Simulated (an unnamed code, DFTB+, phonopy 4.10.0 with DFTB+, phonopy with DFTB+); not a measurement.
# Lithium (Im-3m): cheap methods against DFT phonons, part 2 of 3

What does a cheap method lose on the vibrations of Lithium (Im-3m)?

unnamed code; DFT LDA, scalar-relativistic, plane waves, PAW (first level; the others are named where they enter).

So far, highest frequency (cm⁻¹): step 6 (linear response in the unnamed code) 344.

### Step 7. Displaced cells, DFTB+ GFN1-xTB

Moving one atom of a 4×4×4 supercell by 0.03 Å and reading all forces gives a row of force constants; symmetry keeps the number of cells small. Extended tight binding keeps a minimal basis and fitted matrix elements, to save cost against DFT; its parameters were fitted to molecules.

This step: GFN1-xTB tight binding, periodic (DFTB+ 25.1).

The input, forces.py:

```python
import os
import numpy as np
from ase.io import read, write
from ase.units import Rydberg
from ase.calculators.dftb import Dftb
from glob import glob

def calculator(label):
    return Dftb(label=label, directory=label, kpts={'size': (4, 4, 4), 'gamma': True}, Hamiltonian_='xTB', Hamiltonian_Method='GFN1-xTB', Hamiltonian_SCCTolerance=1e-8, Hamiltonian_MaxSCCIterations=200, Hamiltonian_Filling='Fermi { Temperature [K] = 1160 }', Hamiltonian_Mixer='Broyden { MixingParameter = 0.1 }')

forces = []
for name in sorted(glob('POSCAR-*')):
    atoms = read(name, format='vasp')
    atoms.calc = calculator(name.replace('POSCAR', 'disp'))
    forces.append(atoms.get_forces())
    print(name, 'energy', round(atoms.get_potential_energy(), 6), 'eV  largest force', round(float(abs(forces[-1]).max()), 5), 'eV/A', flush=True)
np.save('forces.npy', np.array(forces))
```

The input, POSCAR:

```
Li
 1.0000000000000000
     1.6817515248999999    1.6817515248999999    1.6817515248999999
    -1.6817515248999999    1.6817515248999999    1.6817515248999999
    -1.6817515248999999   -1.6817515248999999    1.6817515248999999
 Li 
   1
Direct
  0.0000000000000000  0.0000000000000000  0.0000000000000000
```

The input, displace.py:

```python
import phonopy
from phonopy.interface.calculator import read_crystal_structure, write_supercells_with_displacements
cell, info = read_crystal_structure('POSCAR', interface_mode='vasp')
ph = phonopy.Phonopy(cell, supercell_matrix=[4, 4, 4], primitive_matrix='P')
ph.generate_displacements(distance=0.03)
write_supercells_with_displacements('vasp', ph.supercell, ph.supercells_with_displacements)
ph.save('phonopy_disp.yaml')
print(len(ph.supercells_with_displacements), 'displaced supercells of', len(ph.supercell), 'atoms')
```

Command:

```console
python displace.py
OMP_NUM_THREADS=2 python forces.py
```

The log of the run:

```text
POSCAR-001 energy -706.272834 eV  largest force 0.00849 eV/A
```

The largest force component is 0.0085 eV/Å.

### Step 8. From forces to phonons, DFTB+ GFN1-xTB

Forces over shifts give the constants, symmetry fills in the rest, and the drift of the forces is removed so that the acoustic modes vanish at Γ. Only wavevectors that fit the supercell are exact.

The input, phonons.py:

```python
import numpy as np
import phonopy

ph = phonopy.load('phonopy_disp.yaml', produce_fc=False, is_nac=False)
f = np.load('forces.npy')
ph.forces = f - f.mean(axis=1, keepdims=True)
ph.produce_force_constants()
ph.symmetrize_force_constants()
ph.run_mesh([4, 4, 4], is_gamma_center=True)
m = ph.get_mesh_dict()
for q, w, x in zip(m['qpoints'], m['weights'], m['frequencies']):
    print('q', np.round(q, 4), 'weight', w, 'THz', np.round(x, 3))
ph.run_mesh([15, 15, 15], is_gamma_center=True)
ph.run_thermal_properties(temperatures=[100, 300], cutoff_frequency=0.05)
for t, F, S, C in zip(*ph.thermal_properties.thermal_properties):
    print(f'T {t:.0f} K  F {F:.3f} kJ/mol  S {S:.3f} J/K/mol  Cv {C:.3f} J/K/mol')
```

Command:

```console
python phonons.py
```

The log of the run:

```text
<dir> DeprecationWarning: get_mesh_dict() is deprecated. Use the mesh property to access the Mesh result object; its qpoints, weights, frequencies, eigenvectors, and group_velocities attributes replace the dict keys.
  m = ph.get_mesh_dict()
q [0. 0. 0.] weight 1 THz [-0. -0. -0.]
q [0.25 0.   0.  ] weight 12 THz [-0.806  2.304  5.383]
q [-0.5  0.   0. ] weight 6 THz [-1.468  2.991  5.834]
q [0.5  0.25 0.  ] weight 24 THz [2.009 3.976 5.944]
q [0.25 0.25 0.25] weight 6 THz [3.919 3.919 5.064]
q [-0.5   0.25  0.25] weight 12 THz [3.652 4.785 5.596]
q [ 0.25 -0.25  0.25] weight 2 THz [4.151 4.151 4.151]
q [-0.5 -0.5 -0.5] weight 1 THz [5.382 5.382 5.382]
T 100 K  F 1.574 kJ/mol  S 16.193 J/K/mol  Cv 18.032 J/K/mol
T 300 K  F -4.358 kJ/mol  S 39.810 J/K/mol  Cv 23.485 J/K/mol
```

Worked out from the results:

| Quantity | Value |
| --- | --- |
| share of modes beyond 3i cm⁻¹ on the dense interpolated mesh | 0.0311 |
| lowest frequency on the path | -48.98 cm⁻¹ |
| lowest mode on the q mesh (acoustic ones at the zone centre apart) | -48.98 cm⁻¹ |

Frequencies (cm⁻¹) at each irreducible wavevector; negative means imaginary. Frequencies by wavevector:

| q (fractions) | star | mode 1 | mode 2 | mode 3 |
| --- | --- | --- | --- | --- |
| 0 0 0 | 1 | 0 | 0 | 0 |
| 0.25 0 0 | 12 | -26.88 | 76.86 | 179.6 |
| -0.5 0 0 | 6 | -48.98 | 99.77 | 194.6 |
| 0.5 0.25 0 | 24 | 67.03 | 132.6 | 198.3 |
| 0.25 0.25 0.25 | 6 | 130.7 | 130.7 | 168.9 |
| -0.5 0.25 0.25 | 12 | 121.8 | 159.6 | 186.7 |
| 0.25 -0.25 0.25 | 2 | 138.5 | 138.5 | 138.5 |
| -0.5 -0.5 -0.5 | 1 | 179.5 | 179.5 | 179.5 |

Phonopy, no LO-TO term. Phonon branches along the path, in cm⁻¹:

| point | branch 1 | branch 2 | branch 3 |
| --- | --- | --- | --- |
| Γ | 0 | 0 | 0 |
| H | 180 | 180 | 180 |
| N | -49 | 100 | 195 |
| Γ | 0 | 0 | 0 |
| P | 138 | 138 | 138 |
| H | 180 | 180 | 180 |
| jump to P | 138 | 138 | 138 |
| N | -49 | 100 | 195 |

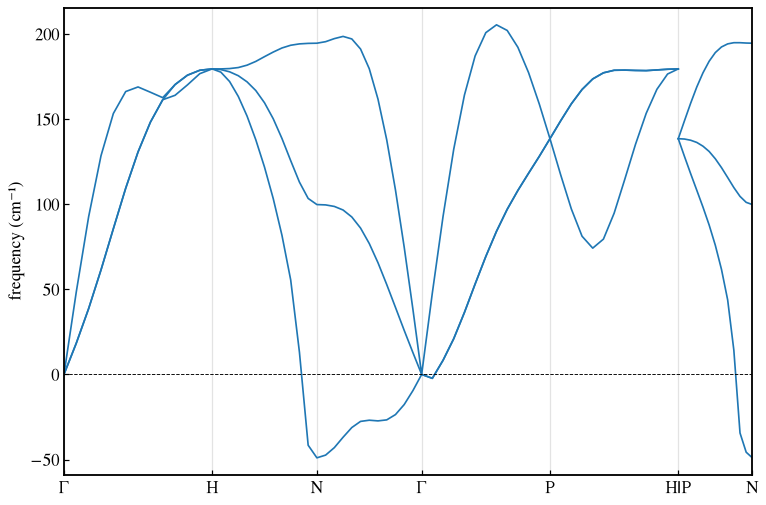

Phonon branches along the path.

The thermal lines of the log leave the imaginary modes out and are not taken as results.

The top of the spectrum, reached at another wavevector, goes from 344 cm⁻¹ in the first level to 205 cm⁻¹ in the same cell, which was relaxed with LDA and not with GFN1-xTB. An imaginary mode of 49i cm⁻¹ appears.

### Step 9. Side by side: unnamed-code LDA and DFTB+ GFN1-xTB

Modes are matched by rank at each shared wavevector, so modes of unlike symmetry can be paired where their order differs.

Worked out from the results:

* root-mean-square difference: 114.7 cm⁻¹
* largest difference: 164.0 cm⁻¹
* root-mean-square difference on the path: 110.8 cm⁻¹
* largest difference on the path: 164 cm⁻¹

The 12 of 21 modes that differ most. Frequencies side by side:

| q (reciprocal lattice) | mode | unnamed-code LDA (cm⁻¹) | DFTB+ GFN1-xTB (cm⁻¹) |
| --- | --- | --- | --- |
| 0 0 -0.5 | 3 | 332.2 | 194.6 |
| 0 0.25 -0.5 | 2 | 258.9 | 132.6 |
| 0 0.25 -0.5 | 3 | 311.1 | 198.3 |
| 0.25 0.25 -0.5 | 1 | 223.6 | 121.8 |
| 0.25 0.25 -0.5 | 2 | 291.4 | 159.6 |
| 0.25 0.25 -0.5 | 3 | 324.5 | 186.7 |
| 0.25 -0.25 0.25 | 1 | 274 | 138.5 |
| 0.25 -0.25 0.25 | 2 | 274 | 138.5 |
| 0.25 -0.25 0.25 | 3 | 274 | 138.5 |
| -0.5 -0.5 -0.5 | 1 | 343.5 | 179.5 |
| -0.5 -0.5 -0.5 | 2 | 343.5 | 179.5 |
| -0.5 -0.5 -0.5 | 3 | 343.5 | 179.5 |

Lines: unnamed-code LDA. The phonon branches at the labelled points (cm⁻¹):

| point | branch 1 | branch 2 | branch 3 |
| --- | --- | --- | --- |
| Γ | 0 | 0 | 0 |
| H | 344 | 344 | 344 |
| N | 25 | 180 | 332 |
| Γ | 0 | 0 | 0 |
| P | 274 | 274 | 274 |
| H | 344 | 344 | 344 |
| P | 274 | 274 | 274 |
| N | 25 | 180 | 332 |

The same for DFTB+ GFN1-xTB:

| point | branch 1 | branch 2 | branch 3 |
| --- | --- | --- | --- |
| Γ | 0 | 0 | 0 |
| H | 180 | 180 | 180 |
| N | -49 | 100 | 195 |
| Γ | 0 | 0 | 0 |
| P | 138 | 138 | 138 |
| H | 180 | 180 | 180 |
| P | 138 | 138 | 138 |
| N | -49 | 100 | 195 |

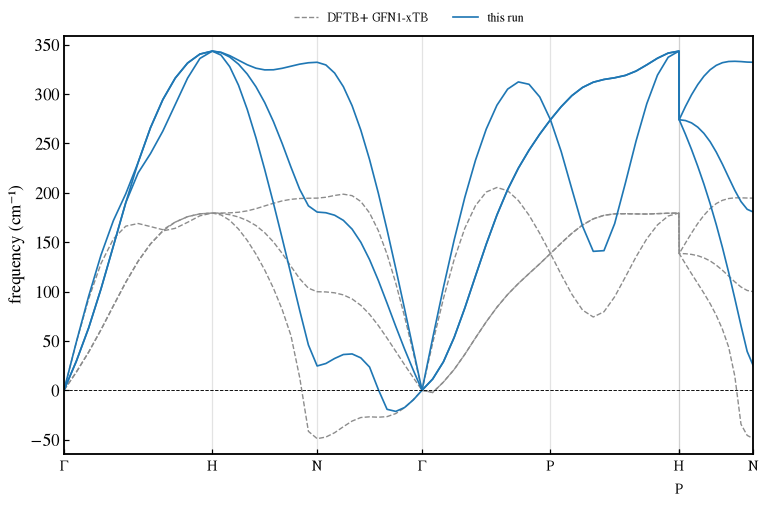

Phonon branches along the path; dashed: DFTB+ GFN1-xTB.

Differences on the mesh leave out the acoustic modes at Γ and count each listed wavevector once.

The largest difference on the solved modes is 164.0 cm⁻¹, 48 % of the first level's highest frequency, between 344 and 180 cm⁻¹ as paired by rank.

### Step 10. Relaxing the cell, DFTB+ GFN1-xTB

A level has its own equilibrium cell, which is sought here; levels that aren't relaxed below take the first one's cell. 

The input, relax.py:

```python
import os
import numpy as np
from ase.io import read, write
from ase.units import Rydberg
from ase.calculators.dftb import Dftb
from ase.constraints import FixSymmetry
from ase.optimize import BFGS
from ase.filters import FrechetCellFilter

def calculator(label):
    return Dftb(label=label, directory=label, kpts={'size': (16, 16, 16), 'gamma': True}, Hamiltonian_='xTB', Hamiltonian_Method='GFN1-xTB', Hamiltonian_SCCTolerance=1e-8, Hamiltonian_MaxSCCIterations=200, Hamiltonian_Filling='Fermi { Temperature [K] = 1160 }', Hamiltonian_Mixer='Broyden { MixingParameter = 0.1 }')

atoms = read('POSCAR')
atoms.set_constraint(FixSymmetry(atoms))
atoms.calc = calculator('relax')
opt = BFGS(FrechetCellFilter(atoms), trajectory='relax.traj')
if not opt.run(fmax=0.002, steps=60):
    raise RuntimeError('relaxation not converged')
print('cell', atoms.cell.cellpar().round(4), 'volume per atom', round(atoms.get_volume() / len(atoms), 4))
atoms.set_constraint()
if not os.environ.get('OMPI_COMM_WORLD_RANK', '0').strip('0'):
    write('POSCAR_relaxed', atoms, format='vasp', direct=True, parallel=False)
```

POSCAR is that of step 7.

Command:

```console
OMP_NUM_THREADS=2 python relax.py
```

The log of the run:

```text
[clock times left out]
Step          Energy          fmax
BFGS:    0      -11.035410        0.965494
BFGS:    1      -11.073312        0.875155
BFGS:    2      -11.280845        0.223188
BFGS:    3      -11.298487        0.048742
BFGS:    4      -11.299299        0.008071
BFGS:    5      -11.299289        0.001667
cell [  3.5881   3.5881   3.5881  70.5288 109.4712  70.5288] volume per atom 35.5595
```

The steps of the relaxation:

| step | energy less that of the first step (eV) | volume (Å³) |
| --- | --- | --- |
| 1 | 0.0000 | 19.03 |
| 2 | -0.0379 | 19.83 |
| 3 | -0.2454 | 29.61 |
| 4 | -0.2631 | 33.96 |
| 5 | -0.2639 | 35.29 |
| 6 | -0.2639 | 35.56 |

| cell as run | before | after | change |
| --- | --- | --- | --- |
| a (Å) | 2.913 | 3.588 | +23.2 % |
| b (Å) | 2.913 | 3.588 | +23.2 % |
| c (Å) | 2.913 | 3.588 | +23.2 % |
| volume (Å³/atom) | 19.03 | 35.56 | +86.9 % |

The relaxed structure:

```
Li
1.0
     2.07156    2.07156    2.07156
    -2.07156    2.07156    2.07156
    -2.07156   -2.07156    2.07156
Li
1
Direct
  0.00000 0.00000 0.00000
```

Numbers from this step:

```yaml
volume_per_atom: 35.56 Å³
```

Its volume is 86.9 % above that of the first level.

### Step 11. Forces on displaced supercells, DFTB+ GFN1-xTB (own cell)

forces.py is that of step 7.

The input, POSCAR:

```
Li
 1.0000000000000000
     2.0715642000000010    2.0715642000000001    2.0715642000000019
    -2.0715642000000014    2.0715642000000023    2.0715642000000005
    -2.0715641999999992   -2.0715642000000019    2.0715642000000019
 Li 
   1
Direct
  0.0000000000000000 -0.0000000000000000 -0.0000000000000000
```

displace.py is that of step 7.

Command:

```console
python displace.py
OMP_NUM_THREADS=2 python forces.py
```

The log of the run:

```text
POSCAR-001 energy -723.154447 eV  largest force 0.00082 eV/A
```

The largest force component is 8.2e-4 eV/Å; forces this small want a tight SCF.

### Step 12. From forces to phonons, DFTB+ GFN1-xTB (own cell)

phonons.py is that of step 8.

Command:

```console
python phonons.py
```

The log of the run:

```text
<dir> DeprecationWarning: get_mesh_dict() is deprecated. Use the mesh property to access the Mesh result object; its qpoints, weights, frequencies, eigenvectors, and group_velocities attributes replace the dict keys.
  m = ph.get_mesh_dict()
q [0. 0. 0.] weight 1 THz [-0. -0. -0.]
q [0.25 0.   0.  ] weight 12 THz [-0.656 -0.281  2.21 ]
q [-0.5  0.   0. ] weight 6 THz [-1.053 -0.78   1.242]
q [0.5  0.25 0.  ] weight 24 THz [0.303 1.348 2.053]
q [0.25 0.25 0.25] weight 6 THz [1.317 1.566 1.566]
q [-0.5   0.25  0.25] weight 12 THz [-0.619  1.37   1.952]
q [ 0.25 -0.25  0.25] weight 2 THz [1.12 1.12 1.12]
q [-0.5 -0.5 -0.5] weight 1 THz [2.041 2.041 2.041]
T 100 K  F -0.906 kJ/mol  S 28.539 J/K/mol  Cv 17.829 J/K/mol
T 300 K  F -8.974 kJ/mol  S 48.653 J/K/mol  Cv 18.550 J/K/mol
```

Worked out from the results:

* share of modes beyond 3i cm⁻¹ on the dense interpolated mesh: 0.2444
* lowest frequency on the path: -35.12 cm⁻¹
* lowest mode on the q mesh (acoustic ones at the zone centre apart): -35.11 cm⁻¹

Frequencies (cm⁻¹) at each irreducible wavevector; negative means imaginary. Frequencies by wavevector:

| q (fractions) | star | mode 1 | mode 2 | mode 3 |
| --- | --- | --- | --- | --- |
| 0 0 0 | 1 | 0 | 0 | 0 |
| 0.25 0 0 | 12 | -21.89 | -9.39 | 73.72 |
| -0.5 0 0 | 6 | -35.11 | -26.01 | 41.44 |
| 0.5 0.25 0 | 24 | 10.11 | 44.97 | 68.49 |
| 0.25 0.25 0.25 | 6 | 43.92 | 52.25 | 52.25 |
| -0.5 0.25 0.25 | 12 | -20.63 | 45.69 | 65.12 |
| 0.25 -0.25 0.25 | 2 | 37.35 | 37.35 | 37.35 |
| -0.5 -0.5 -0.5 | 1 | 68.08 | 68.08 | 68.08 |

Phonopy, no LO-TO term. Phonon branches along the path, in cm⁻¹:

| point | branch 1 | branch 2 | branch 3 |
| --- | --- | --- | --- |
| Γ | 0 | 0 | 0 |
| H | 68 | 68 | 68 |
| N | -35 | -26 | 41 |
| Γ | 0 | 0 | 0 |
| P | 37 | 37 | 37 |
| H | 68 | 68 | 68 |
| jump to P | 37 | 37 | 37 |
| N | -35 | -26 | 41 |

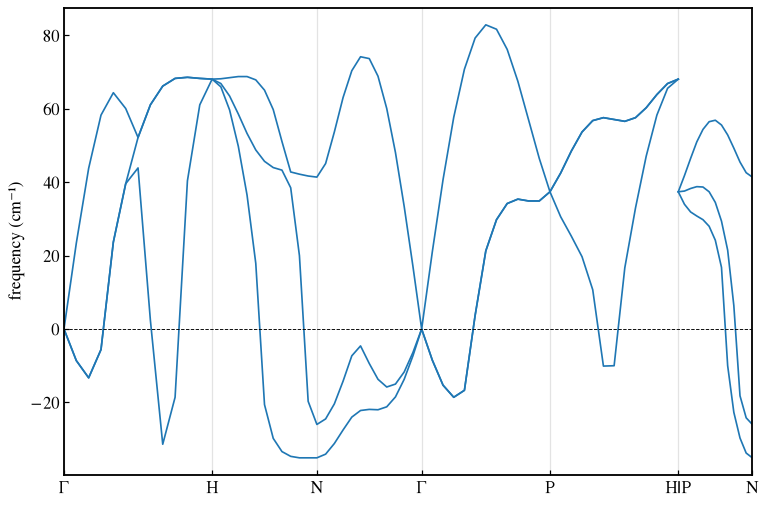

Phonon branches along the path.

The thermal lines of the log leave the imaginary modes out and are not taken as results.

The top of the spectrum, reached at another wavevector, goes from 344 cm⁻¹ in the first level to 83 cm⁻¹, in a cell 86.9 % larger, which alone would push it that way. An imaginary mode of 35i cm⁻¹ appears.

### Step 13. The two compared: unnamed-code LDA and DFTB+ GFN1-xTB (own cell)

Modes are paired by rank here, not by symmetry.

Worked out from the results:

| Property | Result |
| --- | --- |
| root-mean-square difference | 215.4 cm⁻¹ |
| largest difference | 290.8 cm⁻¹ |
| root-mean-square difference on the path | 206.5 cm⁻¹ |
| largest difference on the path | 307.9 cm⁻¹ |

The 12 of 21 modes that differ most. Frequencies side by side:

| q (reciprocal lattice) | mode | unnamed-code LDA (cm⁻¹) | DFTB+ GFN1-xTB (own cell) (cm⁻¹) |
| --- | --- | --- | --- |
| 0 0 -0.5 | 3 | 332.2 | 41.44 |
| 0 0.25 -0.5 | 2 | 258.9 | 44.97 |
| 0 0.25 -0.5 | 3 | 311.1 | 68.49 |
| 0.25 0.25 -0.5 | 1 | 223.6 | -20.63 |
| 0.25 0.25 -0.5 | 2 | 291.4 | 45.69 |
| 0.25 0.25 -0.5 | 3 | 324.5 | 65.12 |
| 0.25 -0.25 0.25 | 1 | 274 | 37.35 |
| 0.25 -0.25 0.25 | 2 | 274 | 37.35 |
| 0.25 -0.25 0.25 | 3 | 274 | 37.35 |
| -0.5 -0.5 -0.5 | 1 | 343.5 | 68.08 |
| -0.5 -0.5 -0.5 | 2 | 343.5 | 68.08 |
| -0.5 -0.5 -0.5 | 3 | 343.5 | 68.08 |

Lines: unnamed-code LDA. Phonon branches along the path, in cm⁻¹:

| point | branch 1 | branch 2 | branch 3 |
| --- | --- | --- | --- |
| Γ | 0 | 0 | 0 |
| H | 344 | 344 | 344 |
| N | 25 | 180 | 332 |
| Γ | 0 | 0 | 0 |
| P | 274 | 274 | 274 |
| H | 344 | 344 | 344 |
| P | 274 | 274 | 274 |
| N | 25 | 180 | 332 |

The same for DFTB+ GFN1-xTB (own cell):

| point | branch 1 | branch 2 | branch 3 |
| --- | --- | --- | --- |
| Γ | 0 | 0 | 0 |
| H | 68 | 68 | 68 |
| N | -35 | -26 | 41 |
| Γ | 0 | 0 | 0 |
| P | 37 | 37 | 37 |
| H | 68 | 68 | 68 |
| P | 37 | 37 | 37 |
| N | -35 | -26 | 41 |

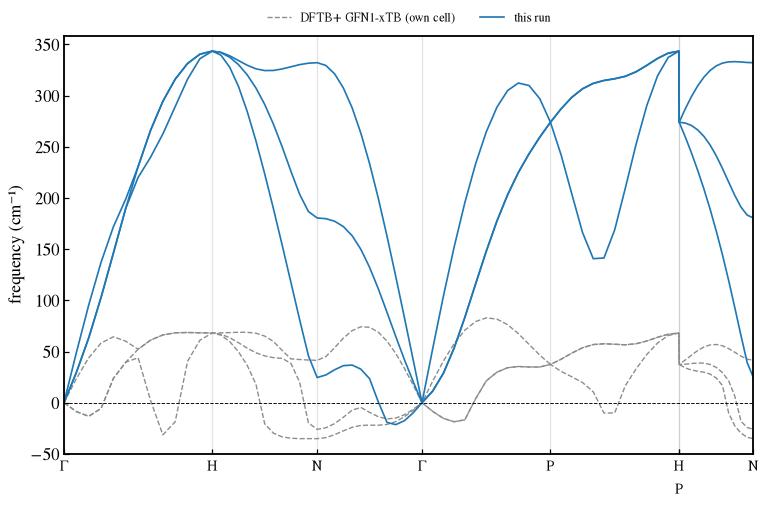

Phonon branches along the path; dashed: DFTB+ GFN1-xTB (own cell).

Differences on the mesh leave out the acoustic modes at Γ and count each listed wavevector once.

The largest difference on the solved modes is 290.8 cm⁻¹, 85 % of the first level's highest frequency, between 332 and 41 cm⁻¹ as paired by rank.

### Step 14. Forces on displaced supercells, DFTB+ GFN2-xTB

Extended tight binding keeps a minimal basis and fitted matrix elements, to save cost against DFT; its parameters were fitted to molecules.

This step: GFN2-xTB tight binding, periodic (DFTB+ 25.1).

Edit forces.py of step 11 so:

```diff
@@ -8,3 +8,3 @@
 def calculator(label):
-    return Dftb(label=label, directory=label, kpts={'size': (4, 4, 4), 'gamma': True}, Hamiltonian_='xTB', Hamiltonian_Method='GFN1-xTB', Hamiltonian_SCCTolerance=1e-8, Hamiltonian_MaxSCCIterations=200, Hamiltonian_Filling='Fermi { Temperature [K] = 1160 }', Hamiltonian_Mixer='Broyden { MixingParameter = 0.1 }')
+    return Dftb(label=label, directory=label, kpts={'size': (4, 4, 4), 'gamma': True}, Hamiltonian_='xTB', Hamiltonian_Method='GFN2-xTB', Hamiltonian_SCCTolerance=1e-8, Hamiltonian_MaxSCCIterations=200, Hamiltonian_Filling='Fermi { Temperature [K] = 1160 }', Hamiltonian_Mixer='Broyden { MixingParameter = 0.1 }')
```

The input, POSCAR:

```
Li
 1.0000000000000000
     1.6817515248999999    1.6817515248999999    1.6817515248999999
    -1.6817515248999999    1.6817515248999999    1.6817515248999999
    -1.6817515248999999   -1.6817515248999999    1.6817515248999999
 Li 
   1
Direct
  0.0000000000000000  0.0000000000000000  0.0000000000000000
```

displace.py is that of step 11.

Command:

```console
python displace.py
OMP_NUM_THREADS=2 python forces.py
```

The log of the run:

```text
POSCAR-001 energy -467.969877 eV  largest force 0.01868 eV/A
```

The largest force component is 0.019 eV/Å.

### Step 15. Force constants by phonopy, DFTB+ GFN2-xTB

phonons.py is that of step 12.

Command:

```console
python phonons.py
```

The log of the run:

```text
<dir> DeprecationWarning: get_mesh_dict() is deprecated. Use the mesh property to access the Mesh result object; its qpoints, weights, frequencies, eigenvectors, and group_velocities attributes replace the dict keys.
  m = ph.get_mesh_dict()
q [0. 0. 0.] weight 1 THz [-0. -0. -0.]
q [0.25 0.   0.  ] weight 12 THz [-1.783  4.782  6.615]
q [-0.5  0.   0. ] weight 6 THz [-2.785  6.564  8.758]
q [0.5  0.25 0.  ] weight 24 THz [2.541 6.183 8.256]
q [0.25 0.25 0.25] weight 6 THz [5.792 6.023 6.023]
q [-0.5   0.25  0.25] weight 12 THz [6.144 7.477 8.868]
q [ 0.25 -0.25  0.25] weight 2 THz [6.135 6.135 6.135]
q [-0.5 -0.5 -0.5] weight 1 THz [8.557 8.557 8.557]
T 100 K  F 3.035 kJ/mol  S 8.566 J/K/mol  Cv 12.593 J/K/mol
T 300 K  F -0.857 kJ/mol  S 28.388 J/K/mol  Cv 21.651 J/K/mol
```

Numbers from this step:

* share of modes beyond 3i cm⁻¹ on the dense interpolated mesh: 0.0527
* lowest frequency on the path: -92.89 cm⁻¹
* lowest mode on the q mesh (acoustic ones at the zone centre apart): -92.89 cm⁻¹

Frequencies (cm⁻¹) at each irreducible wavevector; negative means imaginary. Frequencies by wavevector:

| q (fractions) | star | mode 1 | mode 2 | mode 3 |
| --- | --- | --- | --- | --- |
| 0 0 0 | 1 | 0 | 0 | 0 |
| 0.25 0 0 | 12 | -59.47 | 159.5 | 220.7 |
| -0.5 0 0 | 6 | -92.89 | 218.9 | 292.1 |
| 0.5 0.25 0 | 24 | 84.75 | 206.2 | 275.4 |
| 0.25 0.25 0.25 | 6 | 193.2 | 200.9 | 200.9 |
| -0.5 0.25 0.25 | 12 | 204.9 | 249.4 | 295.8 |
| 0.25 -0.25 0.25 | 2 | 204.7 | 204.7 | 204.7 |
| -0.5 -0.5 -0.5 | 1 | 285.4 | 285.4 | 285.4 |

Phonopy, no LO-TO term. The phonon branches at the labelled points (cm⁻¹):

| point | branch 1 | branch 2 | branch 3 |
| --- | --- | --- | --- |
| Γ | 0 | 0 | 0 |
| H | 285 | 285 | 285 |
| N | -93 | 219 | 292 |
| Γ | 0 | 0 | 0 |
| P | 205 | 205 | 205 |
| H | 285 | 285 | 285 |
| jump to P | 205 | 205 | 205 |
| N | -93 | 219 | 292 |

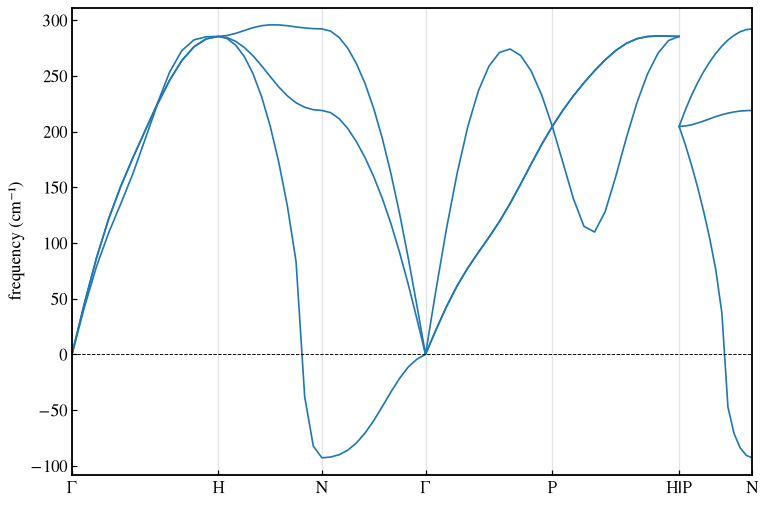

Phonon branches along the path.

The thermal lines of the log leave the imaginary modes out and are not taken as results.

The top of the spectrum, reached at another wavevector, goes from 344 cm⁻¹ in the first level to 296 cm⁻¹ in the same cell, which was relaxed with LDA and not with GFN2-xTB. An imaginary mode of 93i cm⁻¹ appears.

[end of part 2 of 3]

[Host names and launcher messages were left out of these logs when they were recorded.]

[Logs are printed without paths, hosts, clocks, repeated set-up lines and the standing remarks that a program may print on its own settings, such as how far it seeks lower states.]

[Hosts, paths, dates, database ids (printed as entryN), source tags and the programs' standing remarks are cut or masked in the printed files.]
